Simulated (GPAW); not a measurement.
# Core-hole calculation of the O K edge in O on a N site in Cu3N

Aim: near-edge spectra at the defect, next to it and farther off in O on a N site in Cu3N.

Calculated with GPAW 26.7.0; X-ray absorption from dipole matrix elements to empty bands, plane-wave PAW PBE.

The database entry behind the starting cell differs from later determinations by our own check (0.1 to 0.3 % short, probably kX units), so it need not match the best structure at ambient conditions.

## (1) The starting structure

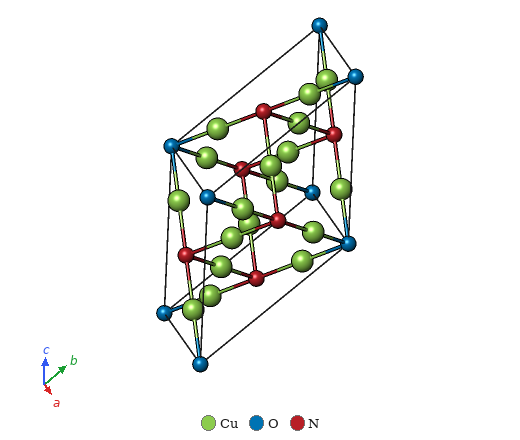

The starting structure, seen slightly off an axis (copper green, oxygen blue, nitrogen red). Some periodic images of atoms are drawn too.

The cell holds 16 atoms: 12 Cu, 1 O and 3 N. Its edges and angles: a = 6.594 Å, b = 6.594 Å, c = 6.594 Å, α = 70.5°, β = 70.5°, γ = 109.5°. It derives from Cu3N. O on a N site, neutral, in a 16-site supercell of Cu3N.

As a file:

```xyz
16
Lattice="3.8070 3.8070 3.8070 -3.8070 3.8070 -3.8070 -3.8070 3.8070 3.8070" Properties=species:S:1:pos:R:3 pbc="T T T"
Cu   -3.8070    3.8070   -1.9035
Cu    0.0000    3.8070    1.9035
Cu   -3.8070    3.8070    1.9035
Cu   -3.8070    7.6140    1.9035
Cu    0.0000    1.9035    0.0000
Cu    0.0000    5.7105    0.0000
Cu   -3.8070    5.7105    0.0000
Cu    0.0000    5.7105    3.8070
Cu   -1.9035    3.8070    3.8070
Cu   -1.9035    7.6140    3.8070
Cu   -1.9035    3.8070    0.0000
Cu    1.9035    3.8070    3.8070
O     0.0000    0.0000    0.0000
N     0.0000    3.8070    0.0000
N    -3.8070    3.8070    0.0000
N     0.0000    3.8070    3.8070
```

## (2) Relaxation

Bond lengths around the absorber set the edge shape, so the atoms are relaxed before any spectrum.

relax.py reads:

```python
import numpy as np
from ase import Atoms
from ase.parallel import parprint, paropen
from gpaw import GPAW, PW, FermiDirac, Mixer, MixerDif, setup_paths
from ase.optimize import BFGS

atoms = Atoms('Cu12ON3',
    cell=[[3.807, 3.807, 3.807],
     [-3.807, 3.807, -3.807],
     [-3.807, 3.807, 3.807]],
    scaled_positions=[[0, 0.75, 0.25],
     [0.5, 0.25, 0.25],
     [0, 0.25, 0.75],
     [0.5, 0.75, 0.75],
     [0.25, 0.25, 0],
     [0.75, 0.75, 0],
     [0.25, 0.75, 0.5],
     [0.75, 0.25, 0.5],
     [0.25, 0, 0.75],
     [0.75, 0.5, 0.75],
     [0.25, 0.5, 0.25],
     [0.75, 0, 0.25],
     [0, 0, 0],
     [0.5, 0.5, 0],
     [0, 0.5, 0.5],
     [0.5, 0, 0.5]],
    magmoms=[0.0, 0.0, 0.0, 0.0, 0.0, 0.0, 0.0, 0.0, 0.0, 0.0, 0.0, 0.0, 0.5, 0.0, 0.0, 0.0],
    pbc=True)
atoms.calc = GPAW(legacy_gpaw=True, mode=PW(450), xc='PBE', setups={},
    kpts={'size': (3, 3, 3), 'gamma': True}, occupations=FermiDirac(0.08),
    charge=0, mixer=MixerDif(0.05, 8, 50), maxiter=150,
    convergence={'density': 0.0001}, txt='relax.txt')
steps = []
opt = BFGS(atoms, logfile='-')
opt.attach(lambda: steps.append([atoms.get_potential_energy(), float(np.linalg.norm(atoms.get_forces(), axis=1).max())]))
done = opt.run(fmax=0.06, steps=35)
out = dict(done=bool(done), steps=steps, frac=atoms.get_scaled_positions().tolist())
import json
with paropen('out.json', 'w') as f:
    json.dump(out, f)
```

Run with:

```sh
$ OMP_NUM_THREADS=1 mpirun -n 4 gpaw python relax.py
```

Numbers of over 12 decimals in the logs are rounded to 6 here.

Output:

```text
Input parameters:
  convergence: {density: 0.0001}
  kpts: {gamma: True,
         size: (3, 3, 3)}
  maxiter: 150
  mixer: {backend: pulay,
          beta: 0.05,
          method: difference,
          nmaxold: 8,
          weight: 50}
  mode: {ecut: 450.000000,
         name: pw}
  occupations: {fixmagmom: False,
                name: fermi-dirac,
                width: 0.08}
  xc: PBE

Initialize ...

[...]
1    77      6.92286    0.00011      6.92286    0.00011

Fermi level: 6.19673

No gap
No difference between direct/indirect transitions

Forces in eV/Ang:
[...]
14 N    -0.00000    0.00000   -0.00000
 15 N     0.00000    0.00000    0.00000
Step     Time          Energy          fmax
BFGS:    0 22:32:03      -64.853561        0.873996
BFGS:    1 22:32:30      -64.906708        0.543295
BFGS:    2 22:33:00      -64.940146        0.000466
[key lines of the parts left out:]
Converged after 12 iterations.
Dipole moment: (0.000000, -0.000000, 0.000000) |e|*Ang
Free energy:    -64.940146
```

Wall time 2 min (4 MPI ranks of Arm Neoverse V2, shared host); peak memory 0.58 GiB.

In 2 steps the energy fell by 86 meV (energies extrapolated to zero smearing) and the largest force to 0.001 eV/Å. Atom 6 (Cu; the text counts from 1, the script from 0) is among those that moved most, by 0.03 Å.

## (3) Ground state of the crystal

A plain self-consistent run shows whether there is a gap and which moments survive; both decide the set-up of the core-hole run.

scf.py reads:

```python
import numpy as np
from ase import Atoms
from ase.parallel import parprint, paropen
from gpaw import GPAW, PW, FermiDirac, Mixer, MixerDif, setup_paths
from gpaw.test import gen
setup_paths.insert(0, '.')
gen('O', name='nch1s', xcname='PBE', corehole=(1, 0, 0), write_xml=True)
from gpaw.mpi import world
world.barrier()

atoms = Atoms('Cu12ON3',
    cell=[[3.807, 3.807, 3.807],
     [-3.807, 3.807, -3.807],
     [-3.807, 3.807, 3.807]],
    scaled_positions=[[0, 0.7456662, 0.2543338],
     [0.5, 0.25, 0.25],
     [0, 0.2543338, 0.7456662],
     [0.5, 0.75, 0.75],
     [0.2543338, 0.2543338, 0],
     [0.7456662, 0.7456662, 0],
     [0.25, 0.75, 0.5],
     [0.75, 0.25, 0.5],
     [0.2543338, 0, 0.7456662],
     [0.75, 0.5, 0.75],
     [0.25, 0.5, 0.25],
     [0.7456662, 0, 0.2543338],
     [0, 0, 0],
     [0.5, 0.5, 0],
     [0, 0.5, 0.5],
     [0.5, 0, 0.5]],
    magmoms=[0.0, 0.0, 0.0, 0.0, 0.0, 0.0, 0.0, 0.0, 0.0, 0.0, 0.0, 0.0, 0.5, 0.0, 0.0, 0.0],
    pbc=True)
atoms.calc = calc = GPAW(legacy_gpaw=True, mode=PW(450), xc='PBE', setups={12: 'nch1s'},
    kpts={'size': (5, 5, 5), 'gamma': True}, occupations=FermiDirac(0.05),
    charge=0, mixer=MixerDif(0.05, 8, 50), maxiter=150,
    convergence={'density': 0.0001}, txt='scf.txt')
energy = atoms.get_potential_energy() + calc.get_reference_energy()
ef = calc.get_fermi_level()
out = dict(energy=energy, fermi=ef, forces=atoms.get_forces().tolist(), magmoms=atoms.get_magnetic_moments().tolist())
parprint(f'all-electron energy {energy:.4f} eV, Fermi level {ef:.4f} eV')
ev = np.array([[calc.get_eigenvalues(k, s) for k in range(len(calc.get_ibz_k_points()))] for s in range(calc.get_number_of_spins())])
out['homo'], out['lumo'], out['counts'] = ev[ev < ef].max(), ev[ev > ef].min(), sorted(set((ev < ef).sum((0, 2)).tolist()))
out['filled'] = (ev[:, 0] < ef).sum(1).tolist()
import json
with paropen('out.json', 'w') as f:
    json.dump(out, f)
```

Run with:

```sh
$ OMP_NUM_THREADS=1 mpirun -n 4 gpaw python scf.py
```

Output:

```text
Input parameters:
  convergence: {density: 0.0001}
  kpts: {gamma: True,
         size: (5, 5, 5)}
  maxiter: 150
  mixer: {backend: pulay,
          beta: 0.05,
          method: difference,
          nmaxold: 8,
          weight: 50}
  mode: {ecut: 450.000000,
         name: pw}
  occupations: {fixmagmom: False,
                name: fermi-dirac,
                width: 0.05}
  setups: {12: nch1s}
  xc: PBE

Initialize ...

[... PAW data sets ...]

Reference energy: -546743.439021  # eV

Spin-polarized calculation.
Initial magnetic moment: 0.500000

[... convergence settings ...]
Symmetries present (total): 48
  [... symmetry matrices ...]

125 k-points: 5 x 5 x 5 Monkhorst-Pack grid
10 k-points in the irreducible part of the Brillouin zone
       k-points in crystal coordinates                weights
   0:     0.00000000    0.00000000    0.00000000          1/125
   1:     0.20000000    0.00000000    0.20000000         12/125
   2:     0.20000000    0.20000000    0.20000000          6/125
   3:     0.40000000    0.00000000    0.20000000         24/125
   4:     0.40000000    0.00000000    0.40000000         12/125
   5:     0.40000000    0.20000000   -0.20000000          8/125
   6:     0.40000000    0.20000000    0.40000000         24/125
   7:     0.40000000    0.40000000    0.00000000         24/125
   8:     0.40000000    0.40000000    0.20000000          8/125
   9:     0.40000000    0.40000000    0.40000000          6/125

Wave functions: Plane wave expansion
  Cutoff energy: 450.000 eV
  Number of coefficients (min, max): 4753, 4808
  Pulay-stress correction: 0.000000 eV/Ang^3 (de/decut=0.000000)
  Using FFTW library
  Wavefunction extrapolation:
    Improved wavefunction reuse through dual PAW basis

Occupation numbers: Fermi-Dirac:
  width: 0.0500  # eV

Eigensolver
   Davidson(niter=2)

Densities:
  Coarse grid: 35*35*35 grid
  Fine grid: 70*70*70 grid
  Total Charge: 0.000000

Density mixing:
  Method: difference
  Backend: pulay
  Linear mixing parameter: 0.05
  old densities: 8
  Width of damping distribution: 1.1
  Damping of long wavelength oscillations: 50

[... Hamiltonian set-up ...]
Number of atoms: 16
Number of atomic orbitals: 124
Number of bands in calculation: 97
Number of valence electrons: 153
Bands to converge: occupied

... initialized

Initializing position-dependent things.

Density initialized from atomic densities
Creating initial wave functions:
  97 bands from LCAO basis set

                Cu
                    Cu
            CuCu   N    Cu

         Cu        Cu

           Cu       Cu
         N    Cu   N
                  Cu
         Cu      O

Atomic positions and initial magnetic moments

Positions:
   0 Cu    -3.807000    3.807000   -1.870502    ( 0.0000,  0.0000,  0.0000)
   1 Cu     0.000000    3.807000    1.903500    ( 0.0000,  0.0000,  0.0000)
   2 Cu    -3.807000    3.807000    1.870502    ( 0.0000,  0.0000,  0.0000)
   3 Cu    -3.807000    7.614000    1.903500    ( 0.0000,  0.0000,  0.0000)
   4 Cu    -0.000000    1.936498   -0.000000    ( 0.0000,  0.0000,  0.0000)
   5 Cu    -0.000000    5.677502   -0.000000    ( 0.0000,  0.0000,  0.0000)
   6 Cu    -3.807000    5.710500    0.000000    ( 0.0000,  0.0000,  0.0000)
[...]
13 N      0.000000    3.807000    0.000000    ( 0.0000,  0.0000,  0.0000)
  14 N     -3.807000    3.807000    0.000000    ( 0.0000,  0.0000,  0.0000)
  15 N      0.000000    3.807000    3.807000    ( 0.0000,  0.0000,  0.0000)

Unit cell:
           periodic     x           y           z      points  spacing
  1. axis:    yes    3.807000    3.807000    3.807000    35     0.1538
  2. axis:    yes   -3.807000    3.807000   -3.807000    35     0.1538
  3. axis:    yes   -3.807000    3.807000    3.807000    35     0.1538

  Lengths:   6.593917   6.593917   6.593917
  Angles:   70.528779  70.528779 109.471221

[...]
iter:   9   -64.835069   -3.88  -2.86    -0.0001
iter:  10   -64.832270c  -4.33  -2.86    +0.0000
iter:  11   -64.838812c  -4.20  -2.88    +0.0000
iter:  12   -64.829067c  -3.68  -2.72    +0.0000
iter:  13   -64.834935c  -4.14  -3.28    -0.0000
iter:  14   -64.834752c  -5.87  -2.90    +0.0000
iter:  15   -64.831556c  -5.01  -2.89    +0.0000
iter:  16   -64.832244c  -5.26  -3.00    -0.0000
[...]
iter:  22   -64.827894c  -4.99  -3.54    -0.0000
iter:  23   -64.828009c  -5.19  -3.63    -0.0000
iter:  24   -64.827725c  -5.26  -4.05c   -0.0000
iter:  25   -64.827695c  -6.07  -3.96    -0.0000
iter:  26   -64.827707c  -6.91  -4.59c   -0.0000
iter:  27   -64.827704c  -8.28c -4.52c   -0.0000

Converged after 27 iterations.

Dipole moment: (-0.000000, -0.000000, -0.000000) |e|*Ang

Total magnetic moment: (0.000000, 0.000000, -0.000000)
Local magnetic moments:
   0 Cu ( 0.000000,  0.000000, -0.000000)
   1 Cu ( 0.000000,  0.000000,  0.000000)
   2 Cu ( 0.000000,  0.000000, -0.000000)
   3 Cu ( 0.000000,  0.000000,  0.000000)
   4 Cu ( 0.000000,  0.000000, -0.000000)
   5 Cu ( 0.000000,  0.000000, -0.000000)
   6 Cu ( 0.000000,  0.000000,  0.000000)
   7 Cu ( 0.000000,  0.000000,  0.000000)
   8 Cu ( 0.000000,  0.000000, -0.000000)
   9 Cu ( 0.000000,  0.000000,  0.000000)
  10 Cu ( 0.000000,  0.000000,  0.000000)
  11 Cu ( 0.000000,  0.000000, -0.000000)
  12 O  ( 0.000000,  0.000000, -0.000000)
  13 N  ( 0.000000,  0.000000,  0.000000)
  14 N  ( 0.000000,  0.000000,  0.000000)
  15 N  ( 0.000000,  0.000000,  0.000000)

Energy contributions relative to reference atoms: (reference = -546743.439021)

Kinetic:        -72.885561
Potential:      +50.712621
External:        +0.000000
XC:             -44.002751
Entropy (-ST):   -0.034116
Local:           +1.365046
SIC:             +0.000000
--------------------------
Free energy:    -64.844762
Extrapolated:   -64.827704

Spin contamination: 0.000000 electrons
Showing only first 2 kpts
                      Up                     Down
 Kpt  Band  Eigenvalues  Occupancy  Eigenvalues  Occupancy
  0    74      4.63750    1.00000      4.63750    1.00000
  0    75      4.63750    1.00000      4.63750    1.00000
  0    76      5.71648    0.99999      5.71648    0.99999
  0    77      5.71688    0.99999      5.71688    0.99999

  1    74      4.59506    1.00000      4.59506    1.00000
  1    75      4.79993    1.00000      4.79993    1.00000
  1    76      6.06255    0.99004      6.06255    0.99004
  1    77      6.26009    0.65654      6.26009    0.65654

Fermi level: 6.29249

No gap
No difference between direct/indirect transitions

Forces in eV/Ang:
  0 Cu   -0.00000   -0.00000    0.00983
  1 Cu   -0.00000    0.00000   -0.00000
  2 Cu    0.00000    0.00000   -0.00983
  3 Cu    0.00000   -0.00000    0.00000
  4 Cu    0.00000    0.00983    0.00000
  5 Cu    0.00000   -0.00983   -0.00000
  6 Cu    0.00000   -0.00000   -0.00000
[...]
13 N    -0.00000    0.00000    0.00000
 14 N    -0.00000    0.00000    0.00000
 15 N     0.00000   -0.00000    0.00000
Scalar-relativistic atomic PBE calculation for O (Oxygen, Z=8)
Core hole in 1s state (1s occupation: 2.0)
300 radial gridpoints.
|------------------------------------------------|
|------------------------------------------------|
[... the atom generator's iteration count ...]

Energy contributions:
-------------------------
Kinetic:      +74.889487
XC:            -8.275248
Potential:   -141.614183
-------------------------
Total:        -74.999944

state      eigenvalue         ekin         rmax
-----------------------------------------------
1s^2.0 :   -18.913699    29.145489        0.129
2s^2.0 :    -0.880545     3.220963        0.871
2p^4.0 :    -0.331818     2.539146        0.819
-----------------------------------------------
(units: Bohr and Hartree)

Generating PAW setup
Kinetic energy of the core from tauc = 58.337696
Cutoffs:
rc(s)=1.300
rc(p)=1.130
rc(d)=1.170
rc(vbar)=1.300
rc(comp)=1.260
rc(nct)=1.300

Kinetic energy of the core states: 58.290978
Charge: 0.0
Core electrons: 2.0
Valence electrons: 6.0
Pseudo-core charge: 0.000736
Shape function alpha=6.299
Pseudo-electron charge 5.680117
state    eigenvalue         norm
--------------------------------
2s(2) :    -0.880545     1.081993
*s    :     0.119455
2p(4) :    -0.331818     0.878848
*p    :     0.668182
*d    :     0.000000
--------------------------------

Diagonalizing with gridspacing h=0.050

state   all-electron     PAW
-------------------------------
2s:      -0.880545    -0.881653
2p:      -0.331818    -0.335594
*d:                    0.049820
*f:                    0.077145
-------------------------------
all-electron energy -546808.2667 eV, Fermi level 6.2925 eV
```

Elapsed: 2.6 min, on 4 MPI ranks; peak memory 0.4 GiB.

The mesh shows no gap, so the system is treated as a metal and the core electron is put at the Fermi level (neutral cell).

## (4) Cell without a hole, the energy reference

The photon energy needs a difference of total energies, so the cell and mesh of the coming hole run are first run without a hole.

scf.py, as its differences from that of step 3:

```diff
@@ -33,3 +33,3 @@
 atoms.calc = calc = GPAW(legacy_gpaw=True, mode=PW(450), xc='PBE', setups={12: 'nch1s'},
-    kpts={'size': (5, 5, 5), 'gamma': True}, occupations=FermiDirac(0.05),
+    kpts={'size': (4, 4, 4), 'gamma': True}, occupations=FermiDirac(0.1),
     charge=0, mixer=MixerDif(0.05, 8, 50), maxiter=150,
```

Output:

```text
Input parameters:
  convergence: {density: 0.0001}
  kpts: {gamma: True,
         size: (4, 4, 4)}
  maxiter: 150
  mixer: {backend: pulay,
          beta: 0.05,
          method: difference,
          nmaxold: 8,
          weight: 50}
  mode: {ecut: 450.000000,
         name: pw}
  occupations: {fixmagmom: False,
                name: fermi-dirac,
                width: 0.1}
  setups: {12: nch1s}
  xc: PBE

[...]
2s(2) :    -0.880545     1.081993
*s    :     0.119455
2p(4) :    -0.331818     0.878848
*p    :     0.668182
*d    :     0.000000
--------------------------------

Diagonalizing with gridspacing h=0.050

state   all-electron     PAW
-------------------------------
2s:      -0.880545    -0.881653
2p:      -0.331818    -0.335594
*d:                    0.049820
*f:                    0.077145
-------------------------------
all-electron energy -546808.3223 eV, Fermi level 6.2689 eV
[key lines of the parts left out:]
Converged after 18 iterations.
Dipole moment: (-0.000000, -0.000000, -0.000000) |e|*Ang
Free energy:    -64.932360
Fermi level: 6.26890
```

Run time: 83 s. Hardware: 4 MPI ranks; peak memory 0.56 GiB; 5.5 min of CPU time.

Reference energy: -546808.322 eV with the cores included.

(Part 1 of 3 ends here.)

[Banner, clock and machine lines of the logs are left out without a mark of their own.]

[Logs are printed without paths, hosts, clocks, repeated set-up lines and the standing remarks that a program may print on its own settings, such as how far it seeks lower states.]

[Hosts, paths, dates, database ids (printed as entryN), source tags and the programs' standing remarks are cut or masked in the printed files.]

[Lists of maxima count a maximum above −3 eV only where it reaches 4 % of the highest in the window and stands out from its surroundings by 2 % of it (1.5 % where it reaches 55 %); shoulders and weaker maxima are passed over, and of the rest the first, up to two pre-edge ones and the few strongest are named.]
